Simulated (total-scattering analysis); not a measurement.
# Pair function of liquid Pd

Liquid Pd at 1980 K, in a periodic box of 800 atoms; classical molecular dynamics, EAM universal-3 functions (Foiles, Baskes and Daw, Phys. Rev. B 33, 7983 (1986)). The density is 10.64 g/cm³. All curves are averages over 8.0 ps. How it was made: 800 atoms placed at random at 10.5 g/cm³, melted at 2470 K for 8 ps, cooled at 100 K/ps.

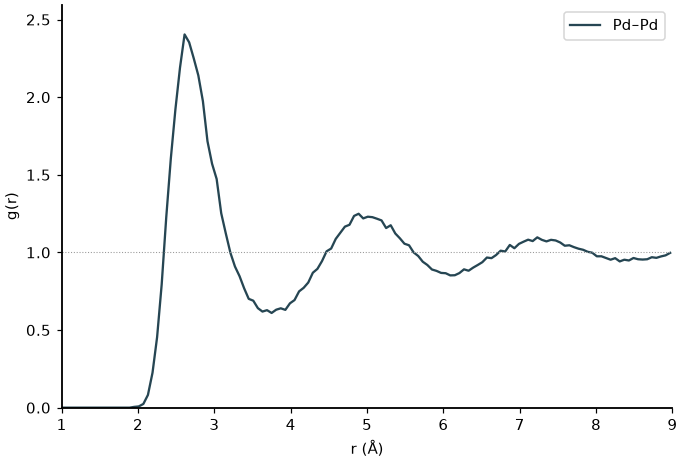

The Pd–Pd curve has its first peak at 2.63 Å and its first minimum at 3.72 Å. Counting up to there gives 12.62 Pd atoms around each Pd. g(r) doesn't fall to zero there (it stays at 0.62), so the count depends somewhat on where the shell is taken to end. At larger r the curves settle towards 1, since the order is only local.

Unless a measurement is named, the values are calculated.

Measured cost: 32 s on 1 thread of Arm Neoverse V1, shared host (LAMMPS, dynamics of 35439 steps in all, Pd, 800 atoms).
